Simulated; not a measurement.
## Phonons of PtS2 (P-3m1) against volume

Aim: how do the optical modes of PtS2 (P-3m1) move with volume?

Program: an electronic-structure code. Level of theory: DFT PBEsol+D3(BJ), scalar-relativistic, plane waves, PAW; PAW set soft_1. Results are calculated unless marked as measured.

## 1. Starting point

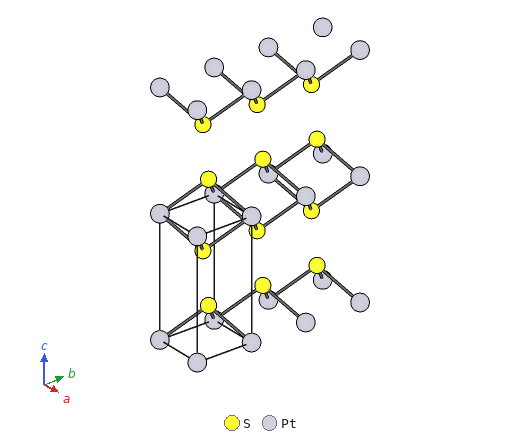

The starting structure, seen slightly off an axis (sulfur yellow, platinum light grey). 1×3×2 cells are drawn. Bonds to atoms that aren't drawn are left out. Some periodic images of atoms are drawn too.

## 2. A rough relaxation first

The start is far from rest, so a relaxation with loose tolerances brings it close first.

Contents of input.yaml:

```yaml
crystal:
  lattice:
    - [3.5432, 0.0, 0.0]
    - [-1.7716, 3.0685012107, 0.0]
    - [0.0, 0.0, 5.0388]
  atoms:
    - { symbol: S, position: [0.33333333, 0.66666667, 0.227] }
    - { symbol: S, position: [0.66666667, 0.33333333, 0.773] }
    - { symbol: Pt, position: [0.0, 0.0, 0.0] }
kpoints:
  mp_grid: { grid: [6, 6, 4] }
hamiltonian:
  xc: pbesol
  dispersion: d3bj
  pseudopotentials: { kind: paw, paw: { folder: soft_1 }, xc_functional: pbe }
scf:
  occupations: { method: gaussian, width: 0.1 }
output:
  forces: true
  stress: true
  eigenvalues: true
relax:
  adjacent_minimum: "off"
  f_tol: 0.05
  max_steps: 80
  cell: { stress_tol: 0.5 }
```

Launch:

```
$ dft run input.yaml --threads 4 --pin off --max-ram 10240MiB --backend cpu --events-out ev --progress --plain --runs-dir out
```

Numbers of over 12 decimals in the logs are rounded to 6 here.

The log of the run:

```text
The last accepted step is kept in <dir> (removed where the run ends without a failure and the disk answers)
Engine: dft, x86_64-unknown-linux-gnu
Pseudopotentials: kind: paw
Pseudopotential: S, paw, valence charge 6, recommended cutoff 420 eV (normal), soft_1/S.paw
Pseudopotential: Pt, paw, valence charge 18, recommended cutoff 420 eV (normal), soft_1/Pt.paw
Functional definition: PBEsol
[...]
cell:  # Å, volume = 48.8137 Å³
    - [3.561966, 0, 2.964364185835467e-17]
    - [-1.780983, 3.084753, -1.4821820929177334e-17]
    - [4.2156350924477966e-17, 0, 4.442547]
  atoms:
    - { symbol: S, position: [0.333333, 0.666667, 0.267222] }
    - { symbol: S, position: [0.666667, 0.333333, 0.732778] }
    - { symbol: Pt, position: [0, 0, 4.590308475501592e-19] }
[key lines of the parts left out:]
SCF converged after 5 iterations
Free energy (F): -14157.627520 eV
Fermi energy:    13.453275 eV
P = ⅓ Tr σ = -0.3688 GPa (-3.688 kbar)
```

Run time: 1.9 s. Hardware: 4 threads of INTEL XEON PLATINUM 8581C at 2.10GHz (Emerald Rapids), shared host; peak memory 0.41 GiB.

The steps of the relaxation:

| step | energy less that of the first step (eV) | largest force component (eV/Å) | pressure (GPa) | volume (Å³) |
| --- | --- | --- | --- | --- |
| 1 | 0.0000 | 0.9672 | 3.14 | 54.78 |
| 2 | -0.1210 | 0.1216 | 0.23 | 50.73 |
| 3 | -0.1647 | 0.1210 | -0.51 | 49.41 |
| 4 | -0.1706 | 0.1142 | 0.25 | 47.66 |
| 5 | -0.1755 | 0.0127 | -0.36 | 48.81 |
| 6* | -0.1742 | 0.0130 | -0.37 | 48.81 |

Relaxation steps marked * repeat the geometry before them on a plane-wave basis chosen anew for their cell, so energy and pressure can jump there.

Forces are held to the 12 operations that the run works with; a distortion that breaks them can't arise in this run.

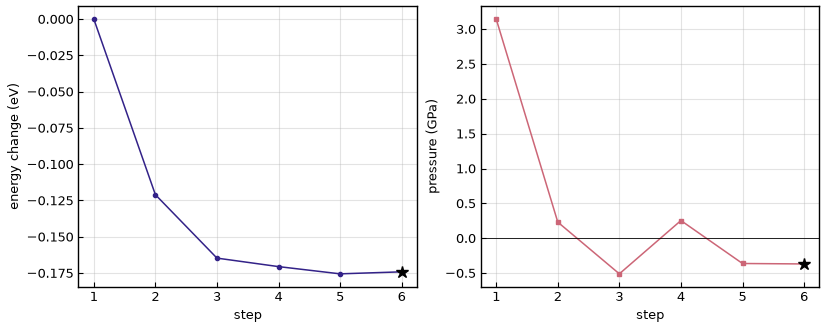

Energy and pressure along the relaxation. Stars mark steps on a basis chosen anew.

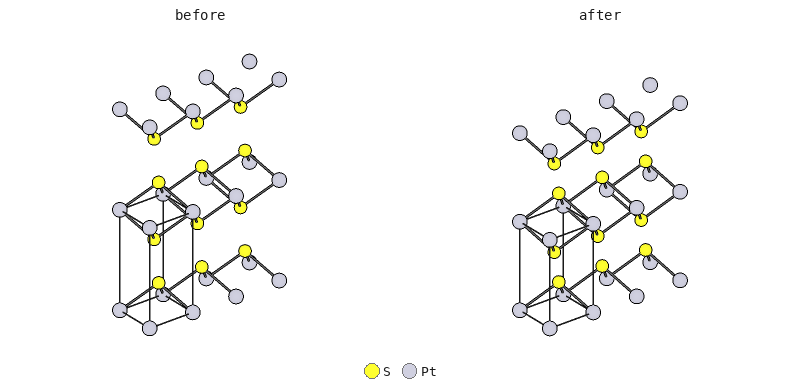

Before and after, at one scale. Bonds to atoms that aren't drawn are left out.

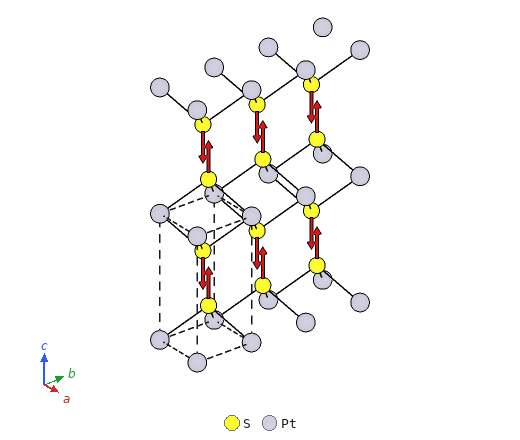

Displacements in the relaxation, exaggerated, measured against the changing cell; the longest in the cell stands for 0.18 Å. Bonds to atoms that aren't drawn are left out. 1×3×2 cells are drawn. Some periodic images of atoms are drawn too.

| conventional cell, symmetrised | before | after | change |
| --- | --- | --- | --- |
| a (Å) | 3.543 | 3.562 | +0.5 % |
| b (Å) | 3.543 | 3.562 | +0.5 % |
| c (Å) | 5.039 | 4.443 | -11.8 % |
| volume (Å³/atom) | 18.26 | 16.27 | -10.9 % |

The atoms that moved most (Å, as changes of fractional coordinates times the final cell):

| atom | dx | dy | dz | length |
| --- | --- | --- | --- | --- |
| S2 | 0.000 | 0.000 | -0.179 | 0.179 |
| S1 | 0.000 | 0.000 | 0.179 | 0.179 |

Final coordinates:

```cif
data_structure
_symmetry_space_group_name_H-M 'P 1'
_symmetry_Int_Tables_number 1
_cell_length_a 3.5620
_cell_length_b 3.5620
_cell_length_c 4.4425
_cell_angle_alpha 90.000
_cell_angle_beta 90.000
_cell_angle_gamma 120.000
_cell_volume 48.81
loop_
_atom_site_label
_atom_site_type_symbol
_atom_site_fract_x
_atom_site_fract_y
_atom_site_fract_z
_atom_site_occupancy
S1 S 0.33333 0.66667 0.26722 1
S2 S 0.66667 0.33333 0.73278 1
Pt3 Pt 0.00000 0.00000 0.00000 1
```

This step gave:

```yaml
pressure: -0.3688 GPa
volume_per_atom: 16.27 Å³
gap_on_the_k_mesh: 0 eV
```

In this step the volume went from 18.26 to 16.27 Å³/atom.

## 3. Relaxation

The cell and atoms are relaxed, since residual forces and stress would shift the frequencies.

input.yaml, the sections that differ from step 2:

```yaml
crystal:
  lattice:
    - [3.5619657495, 0.0, 0.0]
    - [-1.7809828747, 3.0847528265, 0.0]
    - [0.0, 0.0, 4.4425471678]
  atoms:
    - { symbol: S, position: [0.3333333333, 0.6666666667, 0.2672220004] }
    - { symbol: S, position: [0.6666666667, 0.3333333333, 0.7327779996] }
    - { symbol: Pt, position: [0.0, 0.0, 0.0] }
kpoints:
  mp_grid: { grid: [15, 15, 10] }
relax:
  adjacent_minimum: "off"
  f_tol: 0.005
  max_steps: 80
  cell: { stress_tol: 0.05 }
# hamiltonian, scf, output: as in step 2
```

The log of the run:

```text
[...]
Crystal: 3 atoms, lattice volume = 48.814 Å³
Basis set: ecut = 420 eV, 933 PW (Γ), exchange–correlation on 48×48×60 points (8 copies of the dense FFT grid, shifted against one another)
Bands: 19, of which v1, the nominal top of the filled ones, is band 15 counted from 1 (14 counted from 0)
Symmetry: 12 space group operations
[...]
k-points: 238 of 2250
[...]
--- Relaxed structure (5 steps of the walk, 4 accepted, 1 SCFs on fresh bases) ---
[...]
cell:  # Å, volume = 48.0995 Å³
    - [3.558855, -2.8842181742586027e-11, 0]
    - [-1.779428, 3.082059, 0]
    - [0, 0, 4.385196]
  atoms:
    - { symbol: S, position: [0.333333, 0.666667, 0.271273] }
    - { symbol: S, position: [0.666667, 0.333333, 0.728727] }
    - { symbol: Pt, position: [0, 0, 0.0] }
[key lines of the parts left out:]
SCF converged after 5 iterations
Free energy (F): -14157.645003 eV
Fermi energy:    13.731249 eV
P = ⅓ Tr σ = 0.0055 GPa (0.055 kbar)
```

It took 9.4 s on 4 threads; peak memory 0.57 GiB.

Relaxation path:

| step | energy less that of the first step (eV) | largest force component (eV/Å) | pressure (GPa) | volume (Å³) |
| --- | --- | --- | --- | --- |
| 1 | 0.0000 | 0.0673 | -0.54 | 48.81 |
| 2 | -0.0026 | 0.0016 | 0.08 | 48.20 |
| 3 | -0.0030 | 0.0071 | 0.00 | 48.09 |
| 4 | -0.0030 | 0.0065 | 0.11 | 48.07 |
| 5 | -0.0030 | 0.0017 | 0.00 | 48.10 |
| 6* | -0.0028 | 0.0017 | 0.01 | 48.10 |

Relaxation steps marked * repeat the geometry before them on a plane-wave basis chosen anew for their cell, so energy and pressure can jump there. Relaxation step 4 was tried and not accepted.

Forces are held to the 12 operations that the run works with; a distortion that breaks them can't arise in this run.

| conventional cell, symmetrised | before | after | change |
| --- | --- | --- | --- |
| a (Å) | 3.562 | 3.559 | -0.1 % |
| b (Å) | 3.562 | 3.559 | -0.1 % |
| c (Å) | 4.443 | 4.385 | -1.3 % |
| volume (Å³/atom) | 16.27 | 16.03 | -1.5 % |

The atoms that moved most (Å, as changes of fractional coordinates times the final cell):

| atom | dx | dy | dz | length |
| --- | --- | --- | --- | --- |
| S2 | 0.000 | 0.000 | -0.018 | 0.018 |
| S1 | 0.000 | 0.000 | 0.018 | 0.018 |

Final coordinates:

```
S Pt
1.0
     3.55886    0.00000    0.00000
    -1.77943    3.08206    0.00000
     0.00000    0.00000    4.38520
S Pt
2 1
Direct
  0.33333 0.66667 0.27127
  0.66667 0.33333 0.72873
  0.00000 0.00000 0.00000
```

This step gave:

* pressure: 0.005478 GPa
* volume per atom: 16.03 Å³

In this step the volume went from 16.27 to 16.03 Å³/atom.

## 4. Tight relaxation

Phonons need small forces and stress, so the relaxation is finished with tight tolerances on 15×15×12 k points.

input.yaml, the sections that differ from step 3:

```yaml
crystal:
  lattice:
    - [3.5588550578, 0.0, 0.0]
    - [-1.7794275289, 3.0820588885, 0.0]
    - [0.0, 0.0, 4.3851962121]
  atoms:
    - { symbol: S, position: [0.3333333333, 0.6666666667, 0.2712725832] }
    - { symbol: S, position: [0.6666666667, 0.3333333333, 0.7287274168] }
    - { symbol: Pt, position: [0.0, 0.0, 0.0] }
kpoints:
  mp_grid: { grid: [15, 15, 12] }
scf:
  occupations: { method: methfessel_paxton, width: 0.2 }
relax:
  adjacent_minimum: "off"
  f_tol: 0.001
  max_steps: 60
  cell: { stress_tol: 0.01 }
# hamiltonian, output: as in step 3
```

The log of the run:

```text
[...]
Crystal: 3 atoms, lattice volume = 48.099 Å³
Basis set: ecut = 420 eV, 921 PW (Γ), exchange–correlation on 48×48×60 points (8 copies of the dense FFT grid, shifted against one another)
Bands: 19, of which v1, the nominal top of the filled ones, is band 15 counted from 1 (14 counted from 0)
Symmetry: 12 space group operations
[...]
k-points: 284 of 2700
[...]
k-point 283: bands = [... 11 lower, 8.9832, 9.8835, 11.0692, 11.0692, 16.1905, 16.1905, 20.7826, 20.9388]
--- Relaxed structure (3 steps of the walk, 3 accepted, 1 SCFs on fresh bases) ---
[...]
cell:  # Å, volume = 48.0944 Å³
    - [3.559439, 0, 0]
    - [-1.779719, 3.082564, 0]
    - [0, 0, 4.383301]
  atoms:
    - { symbol: S, position: [0.333333, 0.666667, 0.271235] }
    - { symbol: S, position: [0.666667, 0.333333, 0.728765] }
    - { symbol: Pt, position: [0, 0, 0] }
[key lines of the parts left out:]
SCF converged after 7 iterations
Free energy (F): -14157.643752 eV
Fermi energy:    13.755569 eV
P = ⅓ Tr σ = 0.0001 GPa (0.001 kbar)
```

The job ended after 7.8 s (4 threads; peak memory 0.59 GiB).

Little changed from the start: no atom moved by 0.005 Å and no cell edge by 0.1 %.

This step gave:

- pressure: 6.30e-5 GPa

The largest force component left is 0.43 meV/Å and the pressure is 0.000 GPa, within the tolerances set. The cell now holds 16.03 Å³/atom.

## 5. Modes at rest

Phonons follow from the second derivative of the energy, found here by linear response.

The modes at rest are the reference of the series.

input.yaml, the sections that differ from step 4:

```yaml
crystal:
  lattice:
    - [3.5594388023, 0.0, 0.0]
    - [-1.7797194012, 3.082564426, 0.0]
    - [0.0, 0.0, 4.3833006473]
  atoms:
    - { symbol: S, position: [0.3333333333, 0.6666666667, 0.2712345723] }
    - { symbol: S, position: [0.6666666667, 0.3333333333, 0.7287654277] }
    - { symbol: Pt, position: [0.0, 0.0, 0.0] }
output:
  eigenvalues: true
phonons:
  method: dfpt
# kpoints, hamiltonian, scf: as in step 4
# relax: removed
```

The log of the run:

```text
[...]
Crystal: 3 atoms, lattice volume = 48.094 Å³
Basis set: ecut = 420 eV, 921 PW (Γ), exchange–correlation on 48×48×60 points (8 copies of the dense FFT grid, shifted against one another)
Bands: 19, of which v1, the nominal top of the filled ones, is band 15 counted from 1 (14 counted from 0)
Symmetry: 12 space group operations
k-points: 728 of 2700 (irreducible under 2 space group operations, time reversal used)
[...]
SCF iter   1: F=—  HF=-14158.175638 eV  |F-HF|=—  |Δ(HF+E_count)|=         —  Δρ=7.92e-2  dr2=2.55e0  ethr=3.10e-3  ⟨swp⟩=6.3  Hψ=73949  notcnv=0
[...]
SCF iter  10: F=-14157.643752 eV  HF=-14157.643752 eV  |F-HF|=0.00e0  |Δ(HF+E_count)|=  7.46e-11  S|Δr|=    0.00e0  Δρ=1.14e-7  dr2=8.58e-12  ethr=1.00e-12  ⟨swp⟩=5.9  Hψ=77452  notcnv=0
SCF 1 converged in 10 iterations: F = -14157.643752 eV  dr2 = 8.58e-12
[...]
DFPT response loops at Γ: preconditioner auto → Kerker (q_TF=auto, 2.522 Å⁻¹) (partly filled bands, converged f_vac=0.000); β = 1.00, the filter's whole step (`scf.mixing.beta` (0.50) is not read by the response loops under this deck's `scf.mixing.preconditioner`; to damp them name `kerker` or `kerker_dos`, under which they read `scf.mixing.beta`, and type it under 1.00, their step now; both keys bind the ground state too); Broyden in place of MSR1
SCF converged after 10 iterations
[...]
Free energy (F): -14157.643752 eV
[...]
Internal energy: -14157.645478 eV  (E = F + TS)
E sigma→0 (E₀):  -14157.644183 eV
Entropy (-TS):   0.001726 eV (0.575 meV/atom)
Fermi energy:    13.755568 eV
[...]
--- Band table (eV; the first three rows and the last of 728) ---
  k-point 0: bands = [... 11 lower, 11.2433, 12.1327, 12.1327, 14.1725, 14.5938, 14.5938, 16.7107, 18.9625]
  k-point 1: bands = [... 11 lower, 11.2279, 12.0621, 12.0621, 13.9995, 14.7038, 14.7038, 16.8202, 19.1294]
  k-point 2: bands = [... 11 lower, 11.1741, 11.8860, 11.8860, 13.5653, 14.9960, 14.9960, 17.1402, 19.5469]
  k-point 727: bands = [... 11 lower, 10.0810, 10.3102, 10.8226, 12.4805, 14.7039, 14.9584, 18.4714, 20.8250]
--- Phonons (Γ-DFPT): 4 representative perturbations + reference, on 728 of 2700 k-points (Σ response iterations 12) ---
  k mesh reduced under 2 symmetry operations, with k and −k counted as one. Each operation leaves every solved perturbation unchanged. A smaller set is not used because it would not reduce the number of displacements times k-points to solve
  ASR residual: 6.615e-5 → 0.000e0 eV/Å²; symmetrization residual: 2.327e-6 eV/Å²
  pairwise dispersion correction: d3bj (s6 = 1.0, s8 = 2.9491, a1 = 0.4466, a2_bohr = 6.1742), with the weights of each atom's references fixed at the reference crystal's, and the forces and stress that the weights' published response gives there kept as a pressure on the atom's counted neighbours (hamiltonian.dispersion)
  ASR residual per site (eV/Å²): 2.02e-5 2.02e-5 6.61e-5
  Γ frequencies (cm⁻¹): 0.00 0.00 0.00 299.59 299.59 318.35 318.35 325.73 349.33
  non-analytic LO–TO correction: not included (Born effective charges unavailable; polar crystals: no LO–TO splitting at Γ)
```

It took 37 s on 4 threads; peak memory 2 GiB; 2.2 min of CPU time.

Numbers from this step:

```yaml
sum_rule_residual_before_enforcement: 6.61e-5 eV/Å²
point_group: -3m
highest_optical_mode_at_the_zone_centre_no_lo_to_term: 349.3 cm⁻¹
lowest_optical_zone_centre_mode: 299.6 cm⁻¹
```

Patterns of degenerate modes are one choice out of their space. The modes at Γ (shares of kinetic energy by element, %):

| mode | frequency (cm⁻¹) | symmetry | S % | Pt % |
| --- | --- | --- | --- | --- |
| 1 | 0.0 | acoustic | 25 | 75 |
| 2 | 0.0 | acoustic | 25 | 75 |
| 3 | 0.0 | acoustic | 25 | 75 |
| 4 | 299.6 | Eg | 100 | 0 |
| 5 | 299.6 | Eg | 100 | 0 |
| 6 | 318.4 | Eu | 75 | 25 |
| 7 | 318.4 | Eu | 75 | 25 |
| 8 | 325.7 | A2u | 75 | 25 |
| 9 | 349.3 | A1g | 100 | 0 |

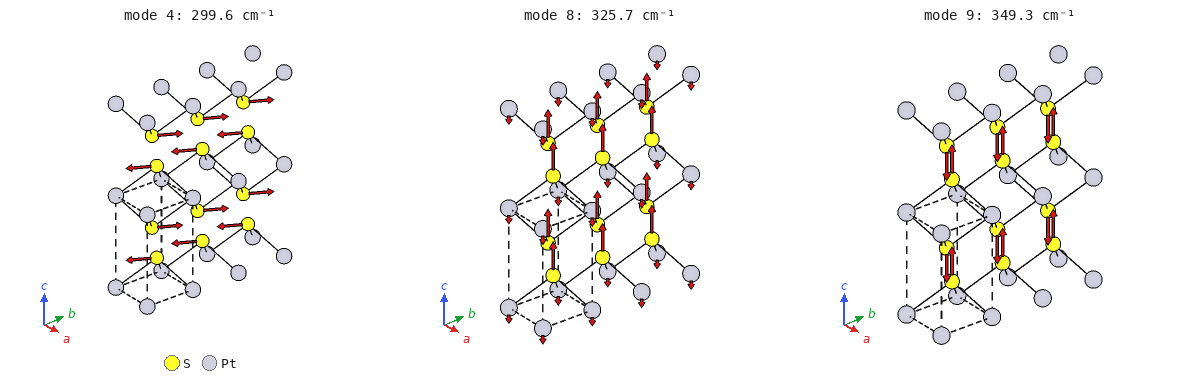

Displacement patterns of modes 4, 8 and 9 at Γ; arrows are exaggerated. Bonds to atoms that aren't drawn are left out. 1×3×2 cells are drawn. Some periodic images of atoms are drawn too.

Before it was imposed, the acoustic sum rule was missed by 6.6e-5 eV/Å². Small misses are needed for a sound result but don't prove that mesh and cutoff are converged. The lowest optical mode is real, 300 cm⁻¹.

## 6. Relaxation of a member: 1.06 times the volume at rest

The cell is set to 1.06 times the volume at rest, and shape and atoms relax at that volume.

input.yaml, the sections that differ from step 5:

```yaml
crystal:
  lattice:
    - [3.593580714, 0.0, 0.0]
    - [-1.796790357, 3.1121321889, 0.0]
    - [0.0, 0.0, 4.5584309248]
  atoms:
    - { symbol: S, position: [0.3333333333, 0.6666666667, 0.2631534398] }
    - { symbol: S, position: [0.6666666667, 0.3333333333, 0.7368465602] }
    - { symbol: Pt, position: [0.0, 0.0, 0.0] }
output:
  forces: true
  stress: true
  eigenvalues: true
relax:
  adjacent_minimum: "off"
  f_tol: 0.001
  max_steps: 60
  cell: { stress_tol: 0.01, fix: [volume] }
# kpoints, hamiltonian, scf: as in step 5
# phonons: removed
```

The log of the run:

```text
[...]
Crystal: 3 atoms, lattice volume = 50.980 Å³
Basis set: ecut = 420 eV, 999 PW (Γ), exchange–correlation on 50×50×64 points (8 copies of the dense FFT grid, shifted against one another)
Bands: 19, of which v1, the nominal top of the filled ones, is band 15 counted from 1 (14 counted from 0)
Symmetry: 12 space group operations
[...]
k-points: 284 of 2700
[...]
--- Relaxed structure (4 steps of the walk, 4 accepted, 1 SCFs on fresh bases) ---
[...]
cell:  # Å, volume = 50.9801 Å³
    - [3.573050, 0, 1.5283495772967866e-18]
    - [-1.786525, 3.094352, -7.64174788648444e-19]
    - [1.938700291295413e-18, 0, 4.610968]
  atoms:
    - { symbol: S, position: [0.333333, 0.666667, 0.258827] }
    - { symbol: S, position: [0.666667, 0.333333, 0.741173] }
    - { symbol: Pt, position: [0, 0, 0] }
[key lines of the parts left out:]
SCF converged after 7 iterations
Free energy (F): -14157.612244 eV
Fermi energy:    12.675219 eV
P = ⅓ Tr σ = -2.9928 GPa (-29.928 kbar)
```

Run time: 10 s. Hardware: 4 threads; peak memory 0.61 GiB.

Relaxation path:

| step | energy less that of the first step (eV) | largest force component (eV/Å) | pressure (GPa) | volume (Å³) |
| --- | --- | --- | --- | --- |
| 1 | 0.0000 | 0.2210 | -5.18 | 50.98 |
| 2 | -0.0064 | 0.0062 | -3.20 | 50.98 |
| 3 | -0.0066 | 0.0037 | -2.99 | 50.98 |
| 4 | -0.0066 | 0.0001 | -2.99 | 50.98 |
| 5* | -0.0066 | 0.0002 | -2.99 | 50.98 |

Relaxation steps marked * repeat the geometry before them on a plane-wave basis chosen anew for their cell, so energy and pressure can jump there.

Forces are held to the 12 operations that the run works with; a distortion that breaks them can't arise in this run.

| conventional cell, symmetrised | before | after | change |
| --- | --- | --- | --- |
| a (Å) | 3.594 | 3.573 | -0.6 % |
| b (Å) | 3.594 | 3.573 | -0.6 % |
| c (Å) | 4.558 | 4.611 | +1.2 % |
| volume (Å³/atom) | 16.99 | 16.99 | +0.0 % |

The atoms that moved most (Å, as changes of fractional coordinates times the final cell):

| atom | dx | dy | dz | length |
| --- | --- | --- | --- | --- |
| S1 | 0.000 | 0.000 | -0.020 | 0.020 |
| S2 | 0.000 | 0.000 | 0.020 | 0.020 |

Final coordinates:

```xyz
3
Lattice="3.5730 0.0000 0.0000 -1.7865 3.0944 0.0000 0.0000 0.0000 4.6110" Properties=species:S:1:pos:R:3 pbc="T T T"
S     0.0000    2.0629    1.1934
S     1.7865    1.0315    3.4175
Pt    0.0000    0.0000    0.0000
```

Numbers from this step:

| Property | Result |
| --- | --- |
| pressure | -2.993 GPa |
| volume per atom | 16.99 Å³ |

The largest force component left is 0.19 meV/Å, at a pressure of -2.99 GPa.

(Part 1 of 2 ends here.)

[Logs are printed without paths, hosts, clocks, repeated set-up lines and the standing remarks that a program may print on its own settings, such as how far it seeks lower states.]

[Hosts, paths, dates, database ids (printed as entryN), source tags and the programs' standing remarks are cut or masked in the printed files.]
